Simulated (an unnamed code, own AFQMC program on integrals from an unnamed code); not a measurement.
# WH (doublet): quantum Monte Carlo beside coupled cluster at distance W1–H2 = 1.684 Å, def2-TZVP

Aim: compute WH (doublet) with auxiliary-field quantum Monte Carlo on the same integrals as coupled cluster, and set the energies side by side.

Program: unnamed code, Gaussian basis, and an in-house AFQMC program on its integrals; all values are calculated. Level of theory: def2-TZVP, frozen cores. These are calculated values, not measurements.

The runs, in order: PBE (unrestricted); r2SCAN (unrestricted); PBE0 (unrestricted); B3LYP (unrestricted); wB97M-V (unrestricted); B2PLYP (unrestricted); CCSD(T) on UHF; Phaseless AFQMC, CISD trial on UHF; Phaseless AFQMC, single-determinant trial on UHF; CCSD(T) on ROHF; CCSDT(Q) on ROHF; Phaseless AFQMC, CISD trial on ROHF; Phaseless AFQMC, single-determinant trial on ROHF; Free-projection AFQMC, CISD trial on ROHF.

31 further runs of the same task are left out: 2 for a known fault of the program, 12 that didn't finish, 17 set aside as unsound or not needed.

## (1) The geometry

The geometry derives from a PBE0/def2-TZVP stationary point (not a proven minimum). One bond is set to the value named and the two fragments are kept rigid. No spin-orbit coupling is included. Elements past krypton take def2 core potentials.

2 atoms, charge 0, spin multiplicity 2.

Atoms are counted from 1 here; the program's logs count them from 0.

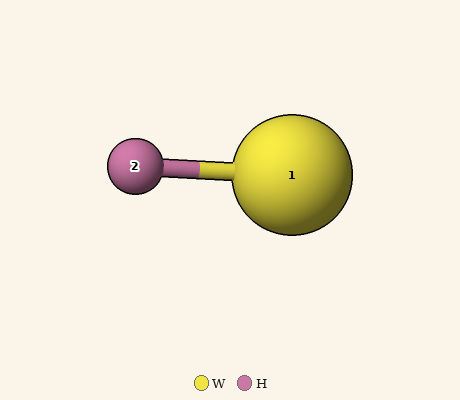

The structure; tungsten yellow, hydrogen pink; atoms are numbered from 1 in the order of the file.

## (2) PBE (unrestricted)

in.yaml

```yaml
crystal:
  periodic: [false, false, false]
  atoms:
    - {symbol: W, position_ang: [0.000000, 0.000000, 0.000000]}
    - {symbol: H, position_ang: [0.000000, 0.000000, 1.684351]}
basis:
  gaussian: {orbitals: def2-TZVP}
magnetization: {spin_polarized: true, initial_magnetization: 1}
hamiltonian: {xc: {name: PBE}}
output: {orbitals: {seedname: orbitals}}
```

Command:

```sh
$ dft run in.yaml --threads 1 --pin off --events-out ev --progress --plain --max-ram 1382MiB
```

Output:

```text
Functional definition: PBE
  name "PBE"
  cite "Perdew, Burke & Ernzerhof, Phys. Rev. Lett. 77, 3865 (1996) doi:10.1103/PhysRevLett.77.3865"
  parent pbe
  parameter kappa = 0.804
  parameter beta = 0.06672455060314922
  exchange = pbe_x(kappa = kappa, mu = beta*pi^2/3)
  correlation = pbe_c(beta = beta)
368 factors; their error is unknown
mean field evaluation 1: about -1831.5642 eV, gradient 2.2e1 eV
mean field evaluation 2: about -1829.4434 eV, gradient 3.5e1 eV
mean field evaluation 4: about -1835.2510 eV, gradient 1.1e1 eV
mean field evaluation 8: about -1837.3583 eV, gradient 2.1e0 eV
mean field evaluation 16: about -1837.5013 eV, gradient 1.7e-2 eV
mean field evaluation 32: about -1834.5808 eV, gradient 3.3e0 eV
mean field evaluation 64: about -1836.4583 eV, gradient 3.2e-1 eV
mean field evaluation 96: about -1837.1157 eV, gradient 7.3e-1 eV
mean field evaluation 128: about -1836.4257 eV, gradient 3.8e-1 eV
mean field evaluation 160: about -1836.9875 eV, gradient 4.6e0 eV
mean field evaluation 192: about -1837.2812 eV, gradient 5.8e-1 eV
mean field -1837.50125923 eV, -67.5269257736 hartree, gradient 4.2e-6 eV, S^2 2.517714; 12 other end points of the search recorded, 0 dependent functions left out
reference -1837.50129162 eV, -67.5269269639 hartree; 8, 7 occupied and 38, 39 virtual orbitals, 368 factors
Total energy: -1837.50129162 eV, -67.5269269639 hartree
```

Wall time 11 s (1 thread of Intel Xeon Platinum 8559C (Emerald Rapids), shared host).

From the report: ⟨S²⟩ of the determinant 2.518 (pure doublet: 0.75). The determinant is far from a pure spin state, so its energy mixes those of several spin states (harmless only where they are near-degenerate, as at dissociation).

## (3) r2SCAN (unrestricted)

in.yaml: that of step 2 with these lines changed.

```diff
@@ -8,3 +8,2 @@
 magnetization: {spin_polarized: true, initial_magnetization: 1}
-hamiltonian: {xc: {name: PBE}}
-output: {orbitals: {seedname: orbitals}}
+hamiltonian: {xc: {name: r2SCAN}}
```

Same command.

Output, shortened:

```text
Functional definition: r2SCAN
  name "r2SCAN"
  cite "Furness, Kaplan, Ning, Perdew & Sun, J. Phys. Chem. Lett. 11, 8208 (2020) doi:10.1021/acs.jpclett.0c02405"
  cite "Furness, Kaplan, Ning, Perdew & Sun, J. Phys. Chem. Lett. 11, 9248 (2020) doi:10.1021/acs.jpclett.0c03077"
  parent r2scan
[...]
368 factors; their error is unknown
[...]
mean field -1837.65035903 eV, -67.5324050901 hartree, gradient 9.3e-6 eV, S^2 2.592178; 11 other end points of the search recorded, 0 dependent functions left out
reference -1837.65037582 eV, -67.5324057072 hartree; 8, 7 occupied and 38, 39 virtual orbitals, 368 factors
Total energy: -1837.65037582 eV, -67.5324057072 hartree
```

Wall time 26 s (1 thread of Intel Xeon Platinum 8559C (Emerald Rapids), shared host).

From the report: ⟨S²⟩ of the determinant 2.592 (pure doublet: 0.75). The determinant is far from a pure spin state, so its energy mixes those of several spin states (harmless only where they are near-degenerate, as at dissociation).

## (4) PBE0 (unrestricted)

in.yaml: that of step 3 with these lines changed.

```diff
@@ -8,2 +8,3 @@
 magnetization: {spin_polarized: true, initial_magnetization: 1}
-hamiltonian: {xc: {name: r2SCAN}}
+hamiltonian: {xc: {name: PBE0}}
+output: {orbitals: {seedname: orbitals}}
```

The command is unchanged.

Output, shortened:

```text
Functional definition: PBE0
  name "PBE0"
  cite "Adamo & Barone, J. Chem. Phys. 110, 6158 (1999) doi:10.1063/1.478522"
  cite "Perdew, Burke & Ernzerhof, Phys. Rev. Lett. 77, 3865 (1996) doi:10.1103/PhysRevLett.77.3865"
  parent pbe
[...]
444 factors; their error is unknown
[...]
mean field -1836.28568302 eV, -67.4822541719 hartree, gradient 3.1e-6 eV, S^2 2.537674; 12 other end points of the search recorded, 0 dependent functions left out
reference -1836.28570733 eV, -67.4822550652 hartree; 8, 7 occupied and 38, 39 virtual orbitals, 444 factors
Total energy: -1836.28570733 eV, -67.4822550652 hartree
```

Wall time 9 s (1 thread of Intel Xeon Platinum 8559C (Emerald Rapids), shared host).

From the report: ⟨S²⟩ of the determinant 2.538 (pure doublet: 0.75). The determinant is far from a pure spin state, so its energy mixes those of several spin states (harmless only where they are near-degenerate, as at dissociation).

## (5) B3LYP (unrestricted)

in.yaml: that of step 4 with these lines changed.

```diff
@@ -8,3 +8,2 @@
 magnetization: {spin_polarized: true, initial_magnetization: 1}
-hamiltonian: {xc: {name: PBE0}}
-output: {orbitals: {seedname: orbitals}}
+hamiltonian: {xc: {name: B3LYP}}
```

Same command.

Output, shortened:

```text
Functional definition: B3LYP
  name "B3LYP"
  cite "Stephens, Devlin, Chabalowski & Frisch, J. Phys. Chem. 98, 11623 (1994) doi:10.1021/j100096a001"
  cite "Becke, Phys. Rev. A 38, 3098 (1988) doi:10.1103/PhysRevA.38.3098"
  cite "Lee, Yang & Parr, Phys. Rev. B 37, 785 (1988) doi:10.1103/PhysRevB.37.785"
  cite "Vosko, Wilk & Nusair, Can. J. Phys. 58, 1200 (1980) doi:10.1139/p80-159"
[...]
437 factors; their error is unknown
[...]
mean field -1837.42013129 eV, -67.5239443767 hartree, gradient 8.0e-6 eV, S^2 2.441811; 12 other end points of the search recorded, 0 dependent functions left out
reference -1837.42030683 eV, -67.5239508278 hartree; 8, 7 occupied and 38, 39 virtual orbitals, 437 factors
Total energy: -1837.42030683 eV, -67.5239508278 hartree
```

Run time: 15 s. Hardware: 1 thread of Intel Xeon Platinum 8559C (Emerald Rapids), shared host.

From the report: ⟨S²⟩ of the determinant 2.442 (pure doublet: 0.75). The determinant is far from a pure spin state, so its energy mixes those of several spin states (harmless only where they are near-degenerate, as at dissociation).

## (6) wB97M-V (unrestricted)

in.yaml: that of step 5 with these lines changed.

```diff
@@ -8,2 +8,3 @@
 magnetization: {spin_polarized: true, initial_magnetization: 1}
-hamiltonian: {xc: {name: B3LYP}}
+hamiltonian: {xc: {name: wB97M-V}}
+output: {orbitals: {seedname: orbitals}}
```

The command is unchanged.

Output, shortened:

```text
Functional definition: wB97M-V
  name "wB97M-V"
  cite "Mardirossian & Head-Gordon, J. Chem. Phys. 144, 214110 (2016) doi:10.1063/1.4952647"
  cite "Becke, J. Chem. Phys. 107, 8554 (1997) doi:10.1063/1.475007"
  cite "Vydrov & Van Voorhis, J. Chem. Phys. 133, 244103 (2010) doi:10.1063/1.3521275"
  # Of w^i u^j: cxij and so on, Table III.
[...]
  gx(w, u) = 1 - cx + cx01*u + cx10*w
  gss(w, u) = css00 + css04*u^4 + css10*w + css20*w^2 + css43*w^4*u^3
  gos(w, u) = cos00 + cos10*w + (cos20 + cos21*u)*w^2 + (cos60 + cos61*u)*w^6
[...]
      + integral(e_c_pw_mod_opposite_spin*gos(b97_w_opposite, b97_u_opposite)) + vv10(b, c)
412 factors; their error is unknown
96 factors; integrals over basis functions are off by at most 2.7e-5 eV
[...]
mean field -1833.84174550 eV, -67.3924411244 hartree, gradient 5.0e-6 eV, S^2 2.334479; 14 other end points of the search recorded, 0 dependent functions left out
reference -1833.84178333 eV, -67.3924425146 hartree; 8, 7 occupied and 38, 39 virtual orbitals, 412 factors
Total energy: -1833.84178333 eV, -67.3924425146 hartree
```

It took 57 s on 1 thread of Intel Xeon Platinum 8559C (Emerald Rapids), shared host; peak memory 0.26 GiB.

From the report: ⟨S²⟩ of the determinant 2.334 (pure doublet: 0.75). The determinant is far from a pure spin state, so its energy mixes those of several spin states (harmless only where they are near-degenerate, as at dissociation).

## (7) B2PLYP (unrestricted)

in.yaml: that of step 6 with these lines changed.

```diff
@@ -8,3 +8,3 @@
 magnetization: {spin_polarized: true, initial_magnetization: 1}
-hamiltonian: {xc: {name: wB97M-V}}
-output: {orbitals: {seedname: orbitals}}
+hamiltonian: {xc: {name: B2PLYP}}
+correlation: {electrons: outside_noble_gas}
```

Same command.

Output, shortened:

```text
Functional definition: B2PLYP
  name "B2PLYP"
  cite "Grimme, J. Chem. Phys. 124, 034108 (2006) doi:10.1063/1.2148954"
  cite "Becke, Phys. Rev. A 38, 3098 (1988) doi:10.1103/PhysRevA.38.3098"
  cite "Lee, Yang & Parr, Phys. Rev. B 37, 785 (1988) doi:10.1103/PhysRevB.37.785"
[...]
424 factors; integrals over basis functions are off by at most 8.7e-4 eV
[...]
mean field -1829.90187258 eV, -67.2476534652 hartree, gradient 1.9e-6 eV, S^2 2.492862; 12 other end points of the search recorded, 0 dependent functions left out
4 core orbitals not correlated: weight in the atoms' cores, before any rotation towards them, 0.999 or more for the frozen orbitals, at most 0.000 for the correlated occupied ones
reference -1829.90198313 eV, -67.2476575280 hartree; 4, 3 occupied and 38, 39 virtual orbitals, 424 factors
second order -3.78070894 eV of doubles, -0.00000000 eV of singles
Total energy: -1830.92277455 eV, -67.2851709206 hartree
```

It took 9 s on 1 thread of Intel Xeon Platinum 8559C (Emerald Rapids), shared host.

From the report: ⟨S²⟩ of the determinant 2.493 (pure doublet: 0.75). The determinant is far from a pure spin state, so its energy mixes those of several spin states (harmless only where they are near-degenerate, as at dissociation).

## (8) CCSD(T) on UHF

in.yaml: that of step 7 with these lines changed.

```diff
@@ -8,3 +8,2 @@
 magnetization: {spin_polarized: true, initial_magnetization: 1}
-hamiltonian: {xc: {name: B2PLYP}}
-correlation: {electrons: outside_noble_gas}
+correlation: {method: ccsd_t, electrons: outside_noble_gas, hamiltonian_folder: ham}
```

Same command.

Output, shortened:

```text
Functional definition: HF
  name "HF"
  cite "Fock, Z. Phys. 61, 126 (1930) doi:10.1007/BF01340294"
  parent pbe
[...]
424 factors; integrals over basis functions are off by at most 8.7e-4 eV
[...]
mean field -1818.70133415 eV, -66.8360412698 hartree, gradient 1.4e-6 eV, S^2 2.589705; 45 other end points of the search recorded, 0 dependent functions left out
determinant -1818.70133415 eV, -66.8360412698 hartree, with singles and doubles -1822.40461748 eV, -66.9721344222 hartree
determinant -1818.69985283 eV, -66.8359868326 hartree, with singles and doubles -1822.40884990 eV, -66.9722899609 hartree
determinant -1818.65147308 eV, -66.8342089095 hartree, with singles and doubles -1822.33106395 eV, -66.9694313799 hartree
determinant -1818.57012717 eV, -66.8312195026 hartree, with singles and doubles -1822.31012830 eV, -66.9686620089 hartree
[...]
determinant -1817.35806328 eV, -66.7866769759 hartree, with singles and doubles -1821.71927152 eV, -66.9469484227 hartree
determinant -1816.62801561 eV, -66.7598482191 hartree, with singles and doubles -1821.01288555 eV, -66.9209892171 hartree
determinant -1817.54668385 eV, -66.7936086539 hartree, with singles and doubles -1821.28800769 eV, -66.9310997694 hartree
4 core orbitals not correlated: weight in the atoms' cores, before any rotation towards them, 0.999 or more for the frozen orbitals, at most 0.000 for the correlated occupied ones
reference -1818.70133415 eV, -66.8360412698 hartree; 4, 3 occupied and 38, 39 virtual orbitals, 424 factors
second order -2.88813957 eV of doubles, -0.00000000 eV of singles
cycle   1  -4.10972104 eV  change    9.1e-7 eV  update   4.7e-6
[...]
cycle   4  -4.10970758 eV  change    1.2e-6 eV  update   3.3e-7
perturbative correction -0.96418092 eV, -0.0354329954 hartree
WARN: the results are in doubt because among natural orbitals the method converges to other amplitudes
Total energy: -1823.77522266 eV, -67.0225032334 hartree
In doubt: among natural orbitals the method converges to other amplitudes
```

Run time: 39 s. Hardware: 1 thread of Intel Xeon Platinum 8559C (Emerald Rapids), shared host.

From the report: ⟨S²⟩ of the determinant 2.590 (pure doublet: 0.75); correlation -5.0739 eV; T1 0.069; largest double amplitude 0.39. The determinant is far from a pure spin state, so its energy mixes those of several spin states (harmless only where they are near-degenerate, as at dissociation). The program marks this result as in doubt; its last lines say why.

This run also writes the integrals to the folder ham.

## (9) Phaseless AFQMC, CISD trial on UHF

It reads the integrals that the CCSD(T) run on this determinant wrote.

Command:

```sh
$ afqmc ham --method phaseless --trial cisd --walkers 60 --populations 1 --least-time 40 --time-step 0.005 --steps-per-block 50 --equilibration-blocks 40 --max-blocks 300 --target-error 0.00032 --factor-cut 1e-05 --start spin_pure --seed 7356 --release-times 0.24,0.6,1.2,2,3,4.2 --release-step 0.04 --release-every 4 --taylor-order 6
```

Output:

```text
orbitals 42  electrons 4 3  factors 327 of 424
reference energy -66.83604127 Eh
CCSD correlation -0.15102869 Eh in 30 cycles, weight of the determinant in the CISD state 0.4583
energy of the start -67.408335 Eh
 block  time / (1/Eh)  mean weight  energy / Eh
     1     0.250  0.9968  -67.210671
     2     0.500  0.9972  -67.125864
     3     0.750  0.9981  -67.097710
     4     1.000  0.9986  -67.043403
     5     1.250  0.9987  -67.046017
     6     1.500  0.9983  -66.994542
     7     1.750  0.9999  -67.037561
     8     2.000  0.9992  -67.018636
     9     2.250  1.0002  -67.032591
    10     2.500  0.9988  -67.006893
    17     4.250  0.9994  -67.015566
    25     6.250  0.9991  -67.015741
    33     8.250  0.9999  -67.023134
    41    10.250  1.0006  -66.988151
    49    12.250  1.0005  -66.998206
    57    14.250  0.9992  -66.997412
    65    16.250  1.0009  -66.964939
    73    18.250  1.0008  -66.964762
    81    20.250  0.9989  -66.978813
    89    22.250  1.0017  -66.968607
    97    24.250  1.0011  -67.023274
   105    26.250  0.9994  -67.042421
   113    28.250  0.9990  -67.016750
   121    30.250  1.0013  -66.991294
   129    32.250  0.9998  -66.979023
   137    34.250  1.0021  -66.986021
   145    36.250  1.0018  -66.998428
   153    38.250  0.9993  -66.969240
   161    40.250  0.9995  -67.007377
   169    42.250  0.9984  -67.003248
   177    44.250  1.0023  -66.983662
   185    46.250  1.0015  -66.995310
   193    48.250  1.0026  -67.002200
   201    50.250  1.0018  -66.997501
   209    52.250  1.0018  -67.006235
   217    54.250  0.9978  -67.012778
   225    56.250  1.0000  -67.003861
   233    58.250  0.9997  -66.991522
   241    60.250  0.9992  -66.991818
   249    62.250  0.9991  -66.985567
   257    64.250  1.0012  -67.001953
   265    66.250  0.9996  -66.962034
   273    68.250  1.0000  -67.026631
   281    70.250  0.9986  -66.979436
   289    72.250  1.0000  -66.992419
   297    74.250  1.0019  -66.981856
   305    76.250  1.0000  -67.020154
   313    78.250  1.0002  -66.975276
   321    80.250  1.0022  -66.992169
   329    82.250  0.9982  -66.986404
   337    84.250  0.9980  -66.982605
blocks merged  error / Eh  count
     1  0.001263  300
     2  0.001555  150
     4  0.001716  75
     8  0.001814  37
    16  0.001998  18
    32  0.002443  9
released: time / (1/Eh)  energy / Eh  error  mean overlap
  0.24  -66.985169  0.002537  0.9968
  0.60  -66.989529  0.002772  0.9814
  1.20  -66.985269  0.003250  0.9897
  2.00  -66.986797  0.004186  0.9713
  3.00  -66.986547  0.005619  0.9773
  4.20  -66.982275  0.008036  0.9462
energy -66.990977 +/- 0.001998 Eh
```

Energy -1822.9174 ± 0.0544 eV. The run doesn't count as converged. Caveats: constraint bias not in the error; error above the target; other amplitudes. The error still grows with block length (0.0494 to 0.0665 eV), so the bar may be too small.

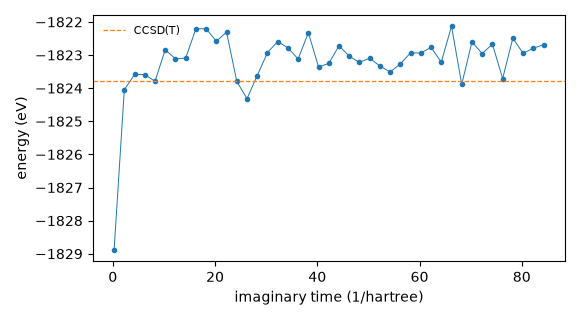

Block energies along the walk.

## (10) Phaseless AFQMC, single-determinant trial on UHF

It reads the integrals that the CCSD(T) run on this determinant wrote.

Command:

```sh
$ afqmc ham --method phaseless --trial hf --walkers 120 --populations 1 --least-time 40 --time-step 0.005 --steps-per-block 20 --equilibration-blocks 160 --max-blocks 600 --target-error 0.0009600000000000001 --factor-cut 1e-05 --start spin_pure --seed 3947 --taylor-order 6
```

Output:

```text
orbitals 42  electrons 4 3  factors 327 of 424
reference energy -66.83604127 Eh
CCSD correlation -0.15102869 Eh in 30 cycles, weight of the determinant in the CISD state 0.4583
energy of the start -66.810534 Eh
 block  time / (1/Eh)  mean weight  energy / Eh
     1     0.100  0.9999  -66.833212
     2     0.200  1.0012  -66.853012
     3     0.300  1.0011  -66.872994
     4     0.400  1.0004  -66.881312
     5     0.500  0.9998  -66.892211
     6     0.600  1.0002  -66.903182
     7     0.700  1.0005  -66.913059
     8     0.800  1.0010  -66.921030
     9     0.900  1.0019  -66.923207
    10     1.000  1.0009  -66.919910
    20     2.000  1.0003  -66.934989
    39     3.900  0.9991  -66.939194
    58     5.800  0.9982  -66.947360
    77     7.700  1.0004  -66.948734
    96     9.600  0.9984  -66.930711
   115    11.500  1.0011  -66.957742
   134    13.400  1.0015  -66.952996
   153    15.300  0.9985  -66.946135
   172    17.200  1.0015  -66.954247
   191    19.100  1.0007  -66.944623
   210    21.000  1.0002  -66.948827
   229    22.900  0.9993  -66.948725
   248    24.800  1.0032  -66.928933
   267    26.700  1.0012  -66.953253
   286    28.600  1.0007  -66.967003
   305    30.500  1.0027  -66.920333
   324    32.400  1.0003  -66.944619
   343    34.300  1.0000  -66.914823
   362    36.200  1.0016  -66.927574
   381    38.100  1.0002  -66.931930
   400    40.000  0.9995  -66.943372
   419    41.900  1.0015  -66.952751
   438    43.800  1.0023  -66.944366
   457    45.700  0.9984  -66.935084
   476    47.600  1.0006  -66.932891
   495    49.500  0.9988  -66.956298
   514    51.400  0.9998  -66.939854
   533    53.300  0.9975  -66.936889
   552    55.200  1.0006  -66.930215
   571    57.100  0.9980  -66.990657
   590    59.000  0.9993  -66.971317
   609    60.900  1.0011  -66.947905
   628    62.800  1.0002  -66.934474
   647    64.700  0.9981  -66.948855
   666    66.600  0.9992  -66.953503
   685    68.500  0.9916  -66.936543
   704    70.400  1.0005  -66.952254
   723    72.300  1.0011  -66.972323
   742    74.200  1.0001  -66.937947
blocks merged  error / Eh  count
     1  0.000527  600
     2  0.000704  300
     4  0.000930  150
     8  0.001185  75
    16  0.001490  37
    32  0.001693  18
    64  0.002307  9
energy -66.944108 +/- 0.001693 Eh
```

Energy -1821.6420 ± 0.0461 eV. Caveats: constraint bias not in the error; error above the target; other amplitudes. The error still grows with block length (0.0406 to 0.0628 eV), so the bar may be too small.

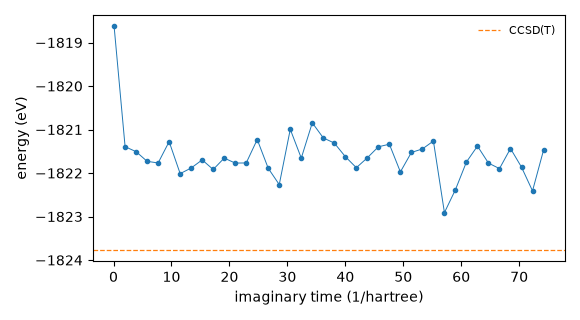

Block energies along the walk.

(Part 1 of 2 ends here.)
